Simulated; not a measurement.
# NaNiO₂: magnetic order against temperature

NaNiO₂ in the monoclinic space group C2/m; a = 5.330 Å, b = 2.860 Å, c = 5.590 Å and β = 110.5°. Classical Heisenberg spins (640 of them), simulated by Monte Carlo with exchange couplings computed with PBEsol with a Hubbard term (U − J = 6.0 eV on Ni, a chosen value on which the result depends).

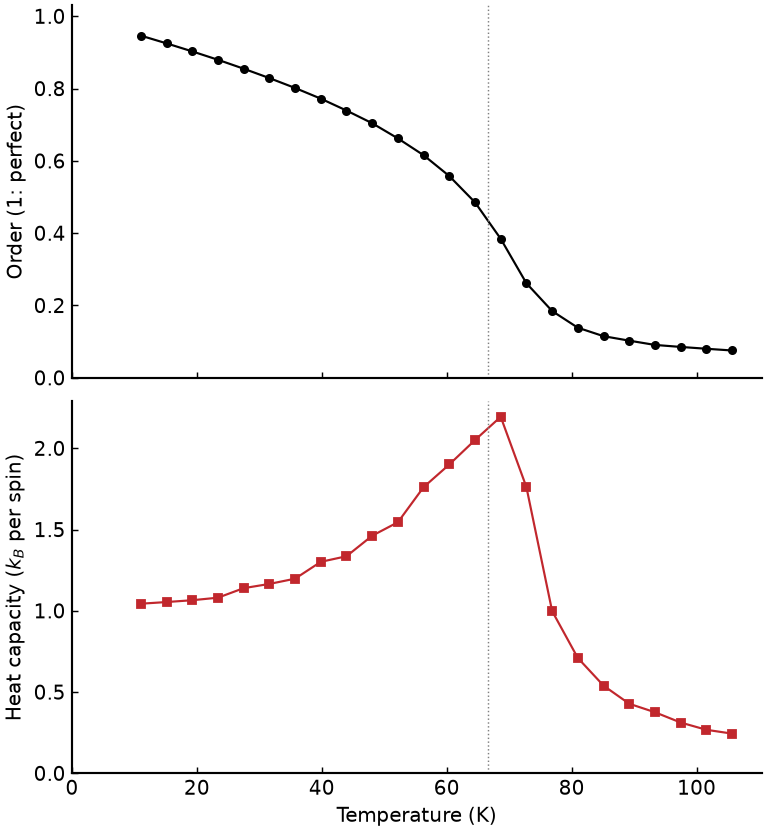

The heat capacity peaks near 67 K, where the antiferromagnetic order breaks down; the grid of temperatures makes this uncertain by some 4 K. Mean-field theory with the same couplings puts the transition at 92 K, about 40 % higher, because it leaves out the fluctuations of neighbouring spins. Couplings and temperature belong to the order that was computed; the real material may order differently. Above the peak a little order remains because the simulated piece of crystal is finite, and the scatter of the points is statistical. Towards low temperature the heat capacity tends to one k_B per spin, not to zero: the spins are classical vectors.

Measured cost: 44 min on 4 threads of Arm Neoverse V2, shared host (SCF, exchange couplings and bands, from a saved state, PBEsol+U, spin-polarised, NaNiO2, 8 atoms, k-mesh 6×12×6, cutoff 420 eV). The earlier runs whose files it reads are not counted.
